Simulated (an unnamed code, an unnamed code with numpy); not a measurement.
# CdS: the band gap under zero-point and thermal motion, part 4 of 5

Aim: by how much do lattice vibrations shift the gap of CdS at 0 K and on heating? The cell was relaxed beforehand at this level; its volume lies 3.9 % under that of the starting entry.

unnamed code; DFT LDA, scalar-relativistic, plane waves, PAW; PAW set soft_1.

So far, gap on the ground-state mesh (eV): 0.947 in steps 2, 3, 4 and 5. Also highest frequency (cm⁻¹): step 5 (phonons) 308.

**8. Thermal line, sign -1**

The mirror configuration, which cancels the odd orders.

input.yaml reads:

```yaml
crystal:
  lattice:
    - [0.0, 8.6353024611, 8.6353024611]
    - [8.6353024611, 0.0, 8.6353024611]
    - [8.6353024611, 8.6353024611, 0.0]
  atoms:
    - { symbol: Cd, position: [0.001819645, -0.0048809415, -0.0025760762] }
    - { symbol: Cd, position: [0.3366390435, -0.001982016, -0.0005794891] }
    - { symbol: Cd, position: [0.66512133, 0.0009027649, 0.0089565279] }
    - { symbol: Cd, position: [0.0028330336, 0.3392557146, -0.0050313766] }
    - { symbol: Cd, position: [0.3397363182, 0.3272900594, 0.0014263621] }
    - { symbol: Cd, position: [0.6619727714, 0.3431680529, 0.0006652372] }
    - { symbol: Cd, position: [0.0077654977, 0.6646108807, -0.0033127265] }
    - { symbol: Cd, position: [0.3336289927, 0.661518225, 0.0008831154] }
    - { symbol: Cd, position: [0.675958519, 0.6706861252, -0.0088099266] }
    - { symbol: Cd, position: [0.0009506147, 0.002699158, 0.3242015067] }
    - { symbol: Cd, position: [0.330970327, 0.0024707518, 0.3384399081] }
    - { symbol: Cd, position: [0.665295785, -0.0011213251, 0.3359674721] }
    - { symbol: Cd, position: [-0.0062017446, 0.3365550439, 0.3387620917] }
    - { symbol: Cd, position: [0.3340607233, 0.3360403871, 0.3301883052] }
    - { symbol: Cd, position: [0.6688076022, 0.3310435147, 0.335681123] }
    - { symbol: Cd, position: [0.0016348367, 0.6622943107, 0.334301051] }
    - { symbol: Cd, position: [0.3343770172, 0.6692922926, 0.3250393013] }
    - { symbol: Cd, position: [0.6677332898, 0.6546303262, 0.3385580711] }
    - { symbol: Cd, position: [-0.0037260822, 0.001296354, 0.6726945884] }
    - { symbol: Cd, position: [0.3377458556, 0.0048027282, 0.6642364909] }
    - { symbol: Cd, position: [0.671990185, 0.0018420721, 0.6622304135] }
    - { symbol: Cd, position: [-0.0050641386, 0.3324577547, 0.6681291638] }
    - { symbol: Cd, position: [0.3279103217, 0.3333092798, 0.6678045995] }
    - { symbol: Cd, position: [0.6668018569, 0.3359284188, 0.6645407225] }
    - { symbol: Cd, position: [-0.0050110255, 0.6679821207, 0.6637959424] }
    - { symbol: Cd, position: [0.3320454169, 0.6612540121, 0.6688201039] }
    - { symbol: Cd, position: [0.6592419101, 0.6737045127, 0.6688232188] }
    - { symbol: S, position: [0.2458057447, 0.2506245005, 0.2467831404] }
    - { symbol: S, position: [0.582589991, 0.2456252258, 0.2518919619] }
    - { symbol: S, position: [0.9204852223, 0.251402221, 0.2505633134] }
    - { symbol: S, position: [0.2441968995, 0.585695571, 0.2515281955] }
    - { symbol: S, position: [0.5861805172, 0.5849103324, 0.2512759447] }
    - { symbol: S, position: [0.9228998925, 0.5766182328, 0.2503797173] }
    - { symbol: S, position: [0.2540860214, 0.9241937562, 0.2386583001] }
    - { symbol: S, position: [0.5764134681, 0.8983711522, 0.2646420991] }
    - { symbol: S, position: [0.9042009562, 0.9167614594, 0.2535659982] }
    - { symbol: S, position: [0.2490863826, 0.2457779989, 0.5809109529] }
    - { symbol: S, position: [0.5756095579, 0.2496865223, 0.5897074836] }
    - { symbol: S, position: [0.9131387484, 0.2581761245, 0.5820367978] }
    - { symbol: S, position: [0.2474824462, 0.5817252088, 0.5763642835] }
    - { symbol: S, position: [0.5795337516, 0.5783658568, 0.5942097279] }
    - { symbol: S, position: [0.9128004064, 0.5835913199, 0.5770268183] }
    - { symbol: S, position: [0.2486954037, 0.916262158, 0.5872771254] }
    - { symbol: S, position: [0.5847284375, 0.9224402489, 0.5823724972] }
    - { symbol: S, position: [0.916405666, 0.9214548004, 0.5833780576] }
    - { symbol: S, position: [0.2567145649, 0.2466582439, 0.9180925383] }
    - { symbol: S, position: [0.5949639288, 0.2444834586, 0.9196021774] }
    - { symbol: S, position: [0.9085994774, 0.2505304842, 0.9227752166] }
    - { symbol: S, position: [0.253693357, 0.5758929216, 0.9161931859] }
    - { symbol: S, position: [0.5866518936, 0.583735016, 0.9156185438] }
    - { symbol: S, position: [0.9282271086, 0.5812640229, 0.9122372811] }
    - { symbol: S, position: [0.2415616742, 0.9208036639, 0.9149504167] }
    - { symbol: S, position: [0.5852601154, 0.9173101447, 0.9197292374] }
    - { symbol: S, position: [0.912323652, 0.9129174669, 0.9198431867] }
kpoints:
  mp_grid: { grid: [2, 2, 2] }
hamiltonian:
  xc: lda
  pseudopotentials: { kind: paw, paw: { folder: soft_1 }, xc_functional: pbe }
scf:
  occupations: { method: gaussian, width: 0.01 }
  n_extra_bands: 13
output:
  forces: true
  stress: true
  eigenvalues: true
  eigenstates: { kpoints: [[0.0, 0.0, 0.0], [0.0, 0.0, 0.0]] }
```

The run is started by

```bash
$ dft run input.yaml --threads 4 --pin off --max-ram 10240MiB --backend cpu --events-out ev --progress --plain --runs-dir out
```

Numbers of over 12 decimals in the logs are rounded to 6 here.

Log:

```text
[...]
Crystal: 54 atoms, lattice volume = 1287.842 Å³
Basis set: ecut = 420 eV, 25125 PW (Γ)
Bands: 364, of which v1, the nominal top of the filled ones, is band 351 counted from 1 (350 counted from 0)
Symmetry: 1 space group operations
[...]
k-points: 8
[...]
k-point 0: bands = [... 347 lower, 6.6513, 7.2034, 7.2083, 7.2140, 8.1380, 9.9083, 9.9229, 9.9622, ... 9 higher]
  k-point 1: bands = [... 347 lower, 6.9610, 6.9820, 6.9946, 7.0072, 9.3380, 9.3579, 9.9850, 10.6193, ... 9 higher]
  k-point 2: bands = [... 347 lower, 6.9411, 6.9674, 7.0130, 7.0183, 9.3293, 9.3829, 10.0141, 10.6286, ... 9 higher]
  k-point 7: bands = [... 347 lower, 6.9593, 6.9748, 6.9969, 7.0149, 9.3441, 9.3601, 9.9898, 10.6355, ... 9 higher]
[key lines of the parts left out:]
SCF converged after 9 iterations
Free energy (F): -242693.953527 eV
Fermi energy:    7.675997 eV
P = ⅓ Tr σ = 0.2027 GPa (2.027 kbar)
```

Wall time 4.1 min (4 threads of Arm Neoverse V1, shared host); peak memory 8.3 GiB; 16 min of CPU time.

This step gave:

| Item | Value |
| --- | --- |
| free energy | -242693.9535 eV |
| pressure | 0.2027 GPa |
| energy per atom | -4494.3325 eV |

The run ends at a pressure of 0.20 GPa, with forces up to 1.1 eV/Å.

**9. The gap's renormalisation**

Each thermal configuration displaces all atoms of the supercell along all modes at once, with r.m.s. amplitudes and random signs, and is paired with its mirror image. A pair's edges are averaged and taken against the cell at rest. The pairs give the spread. Only the first pair of displaced runs is shown.

This step: DFT LDA, scalar-relativistic, plane waves, PAW; PAW set soft_1 (unnamed code with numpy post-processing).

This step gave:

* gap at rest: 0.945 eV
* modes left out: 0
* atoms: 54
* zero point renormalisation: -13 meV
* Fröhlich term left out: -38.7 meV at 0 K: isotropic Froehlich term of the waves longer than the supercell, not in the shifts above

Fixed cell; edges from the mean electrostatic potential; means over the degenerate sets; no Froehlich term for waves longer than the supercell. Renormalisation, by row:

| T (K) | pairs of lines | gap shift (meV) | standard error (meV) | valence edge (meV) | conduction edge (meV) | potential energy (meV/atom) | harmonic value (meV/atom) | pressure change (GPa) |
| --- | --- | --- | --- | --- | --- | --- | --- | --- |
| 0 | 4 | -13 | 1.6 | 6.2 | -6.7 | 16.68 | 16.64 | 0.21 |
| 300 | 4 | -29.9 | 5.4 | -0.9 | -30.8 | 41.08 | 41.21 | 0.11 |
| 600 | 3 | -69.8 | 7.8 | 1 | -68.7 | 77.23 | 77.73 | 0.08 |

Electron-phonon part at fixed cell. Gap against temperature:

| temperature (K) | gap (eV) |
| --- | --- |
| 0 | 0.932 |
| 300 | 0.915 |
| 600 | 0.875 |

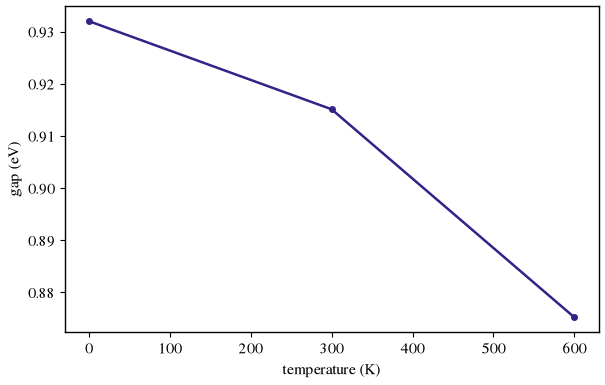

Gap, plotted against temperature.

**10. Another volume, V/V0 0.985**

A slightly different volume, for the modes' and the gap's change with it.

This step: DFT LDA, scalar-relativistic, plane waves, PAW; PAW set soft_1 (unnamed code).

System of this step: CdS. The structure is cubic, space group F-43m (No. 216). Conventional cell: a = 5.728 Å, b = 5.728 Å, c = 5.728 Å, α = 90.00°, β = 90.00°, γ = 90.00°. Nearest to Cd lie 4 S at 2.48 Å. S has 4 Cd at 2.48 Å nearest. Farther neighbours and most contacts between anions are not listed.

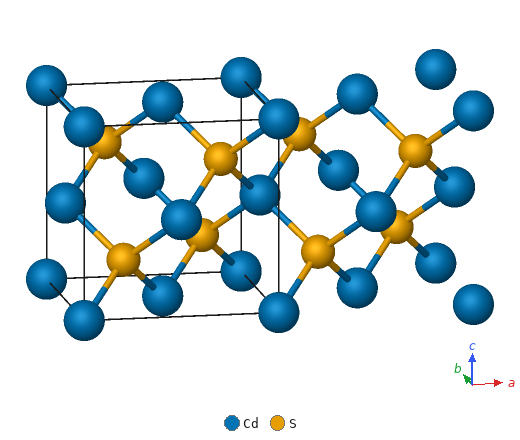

The cell of this step (cadmium blue, sulfur orange). Bonds to atoms that aren't drawn are left out. 2×1×1 conventional cells are drawn. Some periodic images of atoms are drawn too.

input.yaml reads:

```yaml
crystal:
  lattice:
    - [0.0, 2.8639694163, 2.8639694163]
    - [2.8639694163, 0.0, 2.8639694163]
    - [2.8639694163, 2.8639694163, 0.0]
  atoms:
    - { symbol: Cd, position: [0.0, 0.0, 0.0] }
    - { symbol: S, position: [0.75, 0.75, 0.75] }
kpoints:
  mp_grid: { grid: [9, 9, 9] }
hamiltonian:
  xc: lda
  pseudopotentials: { kind: paw, paw: { folder: soft_1 }, xc_functional: pbe }
scf:
  occupations: { method: fixed }
output:
  forces: true
  stress: true
  eigenvalues: true
```

Log:

```text
[...]
Crystal: 2 atoms, lattice volume = 46.982 Å³
Basis set: ecut = 420 eV, 941 PW (Γ)
Bands: 17, of which v1, the nominal top of the filled ones, is band 13 counted from 1 (12 counted from 0)
Symmetry: 24 space group operations
[...]
k-points: 35 of 729 (time reversal used)
[...]
SCF iter   1: F=—  HF=-8988.767425 eV  |F-HF|=—  |Δ(HF+E_count)|=         —  Δρ=2.35e-2  dr2=2.26e-1  ethr=3.10e-3  ⟨swp⟩=5.1  Hψ=2674  notcnv=0  defer=64
[...]
SCF iter   7: F=-8988.699727 eV  HF=-8988.699727 eV  |F-HF|=1.00e-10  |Δ(HF+E_count)|=   2.86e-8  Δρ=2.35e-6  dr2=9.81e-10  ethr=3.85e-10  ⟨swp⟩=6.9  Hψ=2808  notcnv=0
SCF 1 converged in 7 iterations: F = -8988.699727 eV  dr2 = 9.81e-10
[...]
SCF converged after 7 iterations
Free energy (F): -8988.699727 eV
[...]
Internal energy: -8988.699727 eV  (E = F + TS)
E sigma→0 (E₀):  -8988.699727 eV
Fermi energy:    7.427267 eV
[...]
--- Stress (GPa, compression-positive) ---
        1.066018       0.000000      -0.000000
        0.000000       1.066018       0.000000
       -0.000000       0.000000       1.066018
  P = ⅓ Tr σ = 1.0660 GPa (10.660 kbar)
--- Band table (eV; the first three rows and the last of 35) ---
  k-point 0: bands = [... 9 lower, 0.0091, 7.4273, 7.4273, 7.4273, 8.4053, 13.7422, 13.7422, 13.7422]
  k-point 1: bands = [... 9 lower, 0.0077, 6.4708, 7.3156, 7.3156, 9.1812, 13.5204, 13.9170, 13.9170]
  k-point 2: bands = [... 9 lower, 0.0104, 5.0730, 7.0505, 7.0505, 9.9602, 13.4472, 14.2342, 14.2342]
  k-point 34: bands = [... 9 lower, 0.7005, 3.1631, 4.7570, 5.2424, 12.5797, 12.7763, 14.3087, 15.7362]
```

Wall time 0.92 s (4 threads); peak memory 0.31 GiB; 3 s of CPU time.

This step gave:

```yaml
free_energy: -8988.6997 eV
pressure: 1.066 GPa
energy_per_atom: -4494.3499 eV
volume_per_atom: 23.49 Å³/atom
gap_on_the_ground_state_mesh: 0.9780 eV
direct_gap_on_the_ground_state_mesh: 0.9780 eV
```

At this level the gap is 0.98 eV on the k-mesh of the self-consistent run, which can miss the band edges.

**11. Band edges at this volume, V/V0 0.985**

input.yaml, the sections that differ from step 10:

```yaml
scf:
  occupations: { method: gaussian, width: 0.01 }
  n_extra_bands: 8
output:
  eigenvalues: true
  eigenstates: { kpoints: [[0.0, 0.0, 0.0], [0.0, 0.0, 0.0]] }
checkpoint:
  read: start.run
  write: ck
  compress: false
  write_wavefunctions: false
  write_every: 100000
# crystal, kpoints, hamiltonian: as in step 10
```

Log:

```text
[...]
Crystal: 2 atoms, lattice volume = 46.982 Å³
Basis set: ecut = 420 eV, 941 PW (Γ)
Bands: 21, of which v1, the nominal top of the filled ones, is band 13 counted from 1 (12 counted from 0)
Symmetry: 24 space group operations
[...]
k-points: 35 of 729 (time reversal used)
[...]
SCF iter   2: F=-8988.699727 eV  HF=-8988.699727 eV  |F-HF|=2.04e-9  |Δ(HF+E_count)|=   2.38e-8  Δρ=2.63e-6  dr2=2.86e-9  ethr=7.92e-12  ⟨swp⟩=5.3  Hψ=2459  notcnv=0
SCF 1 converged in 2 iterations: F = -8988.699727 eV  dr2 = 2.86e-9
[...]
SCF converged after 2 iterations
Free energy (F): -8988.699727 eV
[...]
Internal energy: -8988.699727 eV  (E = F + TS)
E sigma→0 (E₀):  -8988.699727 eV
Fermi energy:    7.916332 eV
[...]
--- Band table (eV; the first three rows and the last of 35) ---
  k-point 0: bands = [... 9 lower, 0.0092, 7.4273, 7.4273, 7.4273, 8.4053, 13.7422, 13.7422, 13.7422, ... 4 higher]
  k-point 1: bands = [... 9 lower, 0.0077, 6.4707, 7.3156, 7.3156, 9.1812, 13.5205, 13.9170, 13.9170, ... 4 higher]
  k-point 2: bands = [... 9 lower, 0.0105, 5.0730, 7.0505, 7.0505, 9.9602, 13.4472, 14.2342, 14.2342, ... 4 higher]
  k-point 34: bands = [... 9 lower, 0.7005, 3.1631, 4.7570, 5.2424, 12.5797, 12.7763, 14.3087, 15.7362, ... 4 higher]
```

Run time: 1 s. Hardware: 4 threads; peak memory 0.32 GiB.

From the run's Fermi level; bands 1 to 13 are filled. Levels at the listed points:

| k1 | k2 | k3 | band 11 (eV) | band 12 (eV) | band 13 (eV) | band 14 (eV) | band 15 (eV) | band 16 (eV) |
| --- | --- | --- | --- | --- | --- | --- | --- | --- |
| 0 | 0 | 0 | -0.4891 | -0.4891 | -0.4891 | 0.489 | 5.826 | 5.826 |
| 0 | 0 | 0 | -0.4891 | -0.4891 | -0.4891 | 0.489 | 5.826 | 5.826 |

**12. Phonons, V/V0 0.985**

input.yaml, the sections that differ from step 11:

```yaml
scf:
  occupations: { method: fixed }
output:
  eigenvalues: true
phonons:
  method: dfpt
  qmesh: [3, 3, 3]
  temperatures: { t_max: 1000, t_step: 50 }
  qpath:
    path:
      - [[0.0, 0.0, 0.0], [-0.5, -0.5, 0.0], [-0.375, -0.375, 0.25]]
      - [[-0.375, 0.0, 0.375], [0.0, 0.0, 0.0], [0.0, 0.0, 0.5], [-0.5, -0.25, 0.25], [-0.5, -0.5, 0.0]]
    npoints: 10
# crystal, kpoints, hamiltonian: as in step 11
# checkpoint: removed
```

Log:

```text
[...]
Crystal: 2 atoms, lattice volume = 46.982 Å³
Basis set: ecut = 420 eV, 941 PW (Γ), exchange–correlation on 60×60×60 points (8 copies of the dense FFT grid, shifted against one another)
Bands: 17, of which v1, the nominal top of the filled ones, is band 13 counted from 1 (12 counted from 0)
Symmetry: 24 space group operations
k-points: 35 of 729 (time reversal used)
[...]
optical modes at Γ + LO–TO along q̂ = [0.0000, 1.0000, 0.0000]:
      ω (cm⁻¹)  modes    IR ((D/Å)²/amu)
        250.63      2             8.2743
        302.12      1             4.1372
  optical modes at Γ + LO–TO along q̂ = [0.0000, 0.0000, 1.0000]:
      ω (cm⁻¹)  modes    IR ((D/Å)²/amu)
        250.63      2             8.2743
        302.12      1             4.1372
--- Phonons (arbitrary-q DFPT): 4 irreducible q on the 3×3×3 mesh ---
[...]
interpolated dispersion: 63 rows × 6 modes
[...]
[key lines of the parts left out:]
SCF converged after 9 iterations
Free energy (F): -8988.699727 eV
Fermi energy:    7.427269 eV
```

Elapsed: 83 s, on 4 threads; peak memory 1.1 GiB; 5.3 min of CPU time.

LO-TO term included. Phonon branches along the path, in cm⁻¹:

| point | branch 1 | branch 2 | branch 3 | branch 4 | branch 5 | branch 6 |
| --- | --- | --- | --- | --- | --- | --- |
| Γ | 0 | 0 | 0 | 251 | 251 | 302 |
| X | 58 | 58 | 154 | 295 | 295 | 308 |
| U | 54 | 71 | 145 | 288 | 295 | 311 |
| jump to K | 54 | 71 | 145 | 288 | 295 | 311 |
| Γ | 0 | 0 | 0 | 251 | 251 | 302 |
| L | 44 | 44 | 138 | 271 | 271 | 316 |
| W | 65 | 66 | 144 | 291 | 295 | 310 |
| X | 58 | 58 | 154 | 295 | 295 | 308 |

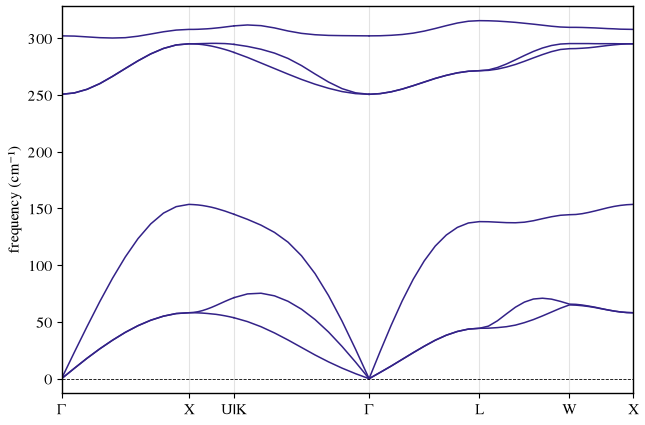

Phonon branches along the path.

The highest branch reaches 316 cm⁻¹ on this path, at L. No branch goes imaginary on this path.

(Part 4 of 5 ends here.)

[Launcher and loader lines and one remark on files are left out of these logs.]

[Logs are printed without paths, hosts, clocks, repeated set-up lines and the standing remarks that a program may print on its own settings, such as how far it seeks lower states.]

[Hosts, paths, dates, database ids (printed as entryN), source tags and the programs' standing remarks are cut or masked in the printed files.]
